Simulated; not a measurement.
## Single-point calculation of SrTiO$_{3}$

System: SrTiO$_{3}$ (P4/mmm, 5 atoms in the cell).
Method: DFT PBE, scalar-relativistic, plane waves, PAW, no spin polarisation.

The structure derives from an entry of the Crystallography Open Database. It belongs to a series of runs on one base structure; here: band edges of the strained film's bulk. Figures and captions count atoms from 1; the log counts them from 0 in places.

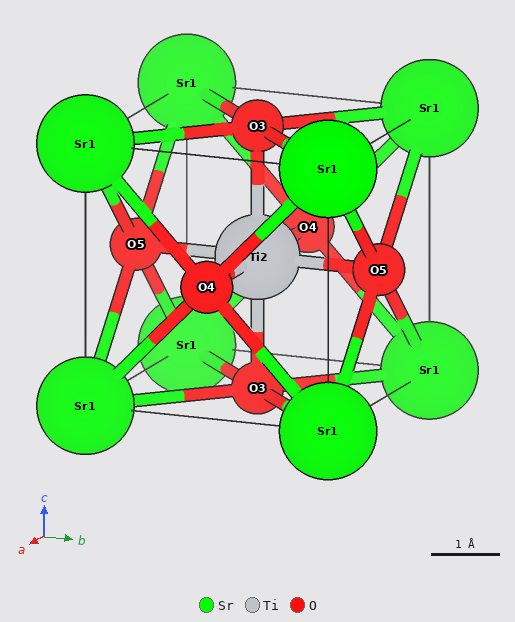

**Figure 1.** The structure (ball-and-stick view of the cell of the calculation, seen slightly off an axis; atoms are numbered from 1 in the order of the input).

**The input**
```yaml
crystal:
  lattice:
    - [3.8677060746, 0.0, 0.0]
    - [0.0, 3.8677060746, 0.0]
    - [0.0, 0.0, 3.9829368095]
  atoms:
    - { symbol: Sr, position: [0.0, 0.0, 0.0] }
    - { symbol: Ti, position: [0.5, 0.5, 0.5] }
    - { symbol: O, position: [0.5, 0.5, 0.0] }
    - { symbol: O, position: [0.0, 0.5, 0.5] }
    - { symbol: O, position: [0.5, 0.0, 0.5] }
basis:
  ecutwfc: 420
kpoints:
  mp_grid: { grid: [7, 7, 7] }
  band_path: { path: [VBM, CBM], npoints: 2 }
hamiltonian:
  xc: pbe
scf:
  occupations: { method: gaussian, width: 0.02 }
output:
  forces: true
  stress: true
  eigenvalues: true
```

Run on 4 threads of Intel Xeon @ 2.70GHz, 189 GiB of memory available, shared host.

Launched with:
```bash
dft run input.yaml --threads 4 --pin off --max-ram 10240MiB --backend cpu --events-out ev --progress --plain --runs-dir out
```

**The program's output**
```
Engine: dft, x86_64-unknown-linux-gnu
Pseudopotentials: kind: paw
Pseudopotential: Sr, paw, valence charge 10, recommended cutoff 420 eV (normal), Sr.paw
Pseudopotential: Ti, paw, valence charge 12, recommended cutoff 420 eV (normal), Ti.paw
Pseudopotential: O, paw, valence charge 6, recommended cutoff 420 eV (normal), O.paw
Functional definition: PBE
  parameter kappa = 0.804
  parameter beta = 0.06672455060314922
  exchange = pbe_x(kappa = kappa, mu = beta*pi^2/3)
  correlation = pbe_c(beta = beta)
Crystal: 5 atoms, lattice volume = 59.581 Å³
Basis set: ecut = 420 eV, 1181 PW (Γ), exchange–correlation on 54×54×54 points (8 copies of the dense FFT grid, shifted against one another)
Bands: 25, of which v1, the nominal top of the filled ones, is band 20 counted from 1 (19 counted from 0)
Symmetry: 16 space group operations
Space group: P4/mmm (ITA 123), of the structure as read, at distance tolerance 3.9e-5 Å
k-points: 40 of 343
Non-local potential: Sr, projectors of the file, l = 0: 3, l = 1: 2, l = 2: 2
Non-local potential: Ti, projectors of the file, l = 0: 3, l = 1: 2, l = 2: 3, l = 3: 1
Non-local potential: O, projectors of the file, l = 0: 2, l = 1: 2, l = 2: 1
PAW form: soft (Blöchl's): semilocal exchange-correlation on the pseudo side does not see the compensation charge
PAW one-centre angular grid: Sr, 110 points (default); XC on 64 Gauss nodes
PAW one-centre angular grid: Ti, 590 points (default); XC on 64 Gauss nodes
PAW one-centre angular grid: O, 110 points (default); XC on 64 Gauss nodes
Initial density: superposition of atomic densities (neutral atoms: chi_scale 0, normalization atom), corrected by the library's trained network
Initial wavefunctions: pseudopotential atomic-orbital guess
Functional: x = pbe(κ = 0.804, μ = 0.2195149727645171), c = pbe(β = 0.06672455060314922)
SCF iter   1: F=—  HF=-7754.442302 eV  |F-HF|=—  |Δ(HF+E_count)|=         —  Δρ=1.94e-3  dr2=1.21e-3  ethr=1.77e-3  ⟨swp⟩=7.6  Hψ=5291  notcnv=0
preconditioner: auto → Resta (q_TF=auto, 2.553 Å⁻¹)  ε∞=5.6  [insulator: Δε(μ)=1.911 eV  Ē_g=12.253 eV  σ=0.020 eV  W_gap=1.00  n_scr=18 (ndim 8)  ℏωp=26.3 eV  f_vac=0.000  D(μ)=0.00/eV (n_scr^D=0)  ε∞_Penn≈5.6]
SCF iter   2: F=—  HF=-7754.444721 eV  |F-HF|=—  |Δ(HF+E_count)|=   2.42e-3  Δρ=9.24e-4  dr2=1.99e-4  ethr=3.03e-6  ⟨swp⟩=3.4  Hψ=2364  notcnv=0  defer=22
SCF iter   3: F=—  HF=-7754.444846 eV  |F-HF|=—  |Δ(HF+E_count)|=   1.26e-4  Δρ=2.13e-4  dr2=1.66e-5  ethr=4.96e-7  ⟨swp⟩=2.5  Hψ=1418  notcnv=0  defer=22
SCF iter   4: F=—  HF=-7754.444233 eV  |F-HF|=—  |Δ(HF+E_count)|=   6.13e-4  Δρ=6.00e-5  dr2=2.59e-6  ethr=4.15e-8  ⟨swp⟩=2.0  Hψ=1745  notcnv=0  defer=22
SCF iter   5: F=—  HF=-7754.444233 eV  |F-HF|=—  |Δ(HF+E_count)|=   1.56e-7  Δρ=2.24e-5  dr2=4.56e-7  ethr=6.48e-9  ⟨swp⟩=1.9  Hψ=1015  notcnv=0  defer=22
SCF iter   6: F=-7754.444233 eV  HF=-7754.444233 eV  |F-HF|=1.96e-8  |Δ(HF+E_count)|=   5.56e-8  Δρ=4.94e-6  dr2=3.17e-8  ethr=2.50e-10  ⟨swp⟩=9.0  Hψ=4603  notcnv=0
SCF 1 converged in 6 iterations: F = -7754.444233 eV  dr2 = 3.17e-8
  greatest PAW one-centre occupation: 0.999 electrons in one spin orbital (limit 2), on the Ti atom at site 1 (counted from 0), in its partial waves of l = 0
```

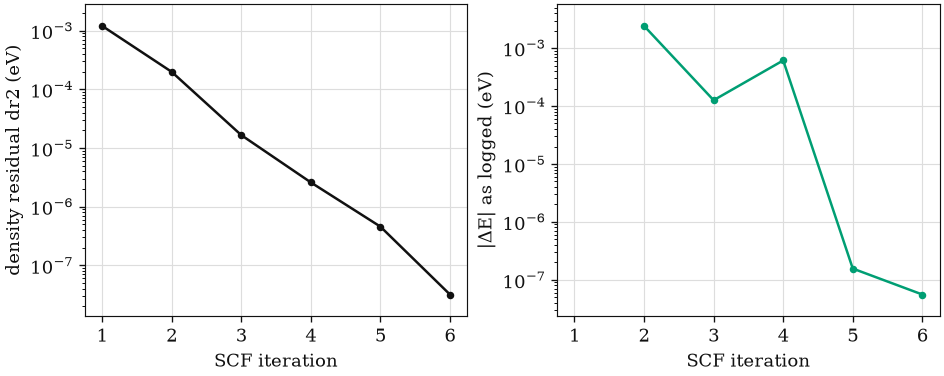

**Figure 2.** Convergence of the self-consistent field: density residual dr2 and size of the energy change against the SCF iteration. The residual falls at every step.

```
NSCF: frozen V_eff on 40 k-points
NSCF: frozen V_eff on 40 k-points
NSCF: frozen V_eff on 40 k-points
NSCF: frozen V_eff on 40 k-points
NSCF: frozen V_eff on 36 k-points
NSCF: frozen V_eff on 10 k-points
NSCF: frozen V_eff on 10 k-points
NSCF: frozen V_eff on 10 k-points
NSCF: frozen V_eff on 10 k-points
NSCF: frozen V_eff on 5 k-points
NSCF: frozen V_eff on 3 k-points
SCF converged after 6 iterations
Free energy (F): -7754.444233 eV
Harris-Foulkes:  -7754.444233 eV  (|F-HF|=1.96e-8)
Internal energy: -7754.444233 eV  (E = F + TS)
E sigma→0 (E₀):  -7754.444233 eV
Fermi energy:    10.894687 eV
--- Per-component energies (eV) ---
  E_band       = -205.087125
  E_kinetic    = 1048.594466
  E_local      = -2386.058539  (includes V_loc(G=0)·N_el)
  E_nonlocal   = 348.053904
  E_hartree    = 835.610752
  E_xc         = -496.680080
  E_vxc        = -572.537357  (∫ρ·V_xc dr)
  E_paw        = -4213.771810  (= ΣΔE_a)
  E_vpaw       = -314.365412  (= ΣTr[D̂ρ^β])
  E_aug_tail   = 0.007540  (compensation charges beyond the density's cutoff)
  E_ewald      = -2890.200467
  E_smearing   = -0.000000  (= −TS)
  E_closure    = 0.000000  (closes the sum)
  Σ components = -7754.444233   (vs F -7754.444233, Δ=0.00e0)
--- Forces (eV/Å), atoms counted from 1 ---
  atom   1  Sr     0.00000000     0.00000000     0.00000000
  atom   2  Ti     0.00000000     0.00000000     0.00000000
  atom   3  O      0.00000000    -0.00000000     0.00000000
  atom   4  O      0.00000000     0.00000000     0.00000000
  atom   5  O      0.00000000    -0.00000000     0.00000000
  max |Σ_I F_I| component: 1.66e-29 eV/Å
--- Stress (GPa, compression-positive) ---
        6.710073       0.000000       0.000000
        0.000000       6.710073       0.000000
        0.000000       0.000000      -0.046240
  P = ⅓ Tr σ = 4.4580 GPa (44.580 kbar)
--- Band table (eV; the first three rows and the last of 40) ---
  k-point 0: bands = ["-46.4049", "-22.7280", "-22.6769", "-22.6769", "-22.6516", "-7.4443", "-6.5143", "-6.3737", "-4.7505", "-4.7095", "-4.7095", "7.0773", "7.2226", "7.2226", "8.7478", "8.8524", "8.8524", "9.6239", "9.6498", "9.6498", "11.8581", "11.8581", "11.9064", "14.2005", "14.4513"]
  k-point 1: bands = ["-46.4047", "-22.7520", "-22.6765", "-22.6765", "-22.6342", "-7.4760", "-6.5083", "-6.3614", "-4.7022", "-4.7022", "-4.6216", "6.8660", "7.2086", "7.2086", "8.5927", "8.6293", "8.6293", "9.0382", "9.5377", "9.5377", "11.9322", "12.2577", "12.2577", "14.4582", "14.7896"]
  k-point 2: bands = ["-46.4043", "-22.7917", "-22.6755", "-22.6755", "-22.6092", "-7.5836", "-6.4946", "-6.2479", "-4.6857", "-4.6857", "-4.3725", "6.3741", "7.1816", "7.1816", "8.0866", "8.1913", "8.1913", "8.2799", "9.3893", "9.3893", "11.9917", "13.0062", "13.0062", "14.4663", "15.7471"]
  k-point 39: bands = ["-46.4012", "-22.7477", "-22.7468", "-22.6984", "-22.6672", "-6.2818", "-6.1520", "-6.1134", "-4.9499", "-4.9149", "-4.8150", "5.4736", "5.7828", "6.0696", "6.1099", "6.3244", "6.3856", "9.8012", "9.8477", "9.9310", "14.3220", "14.3353", "14.4683", "17.1194", "17.1314"]
```

**Results in brief**

| quantity | value |
| --- | --- |
| outcome | converged |
| space group (tolerance 0.01 Å) | P4/mmm (123) |
| electrons treated | 40 |
| free energy | −7754.4442 eV |
| Fermi energy | 10.895 eV |
| gap on the k-point mesh | 1.93 eV |
| gap on the band path | 1.83 eV |
| pressure | 4.46 GPa |
| largest force (length of the vector) | under 0.001 eV/Å |
| wall time | 5.3 s (CPU time 17 s) |
| peak memory | 0.41 GiB |
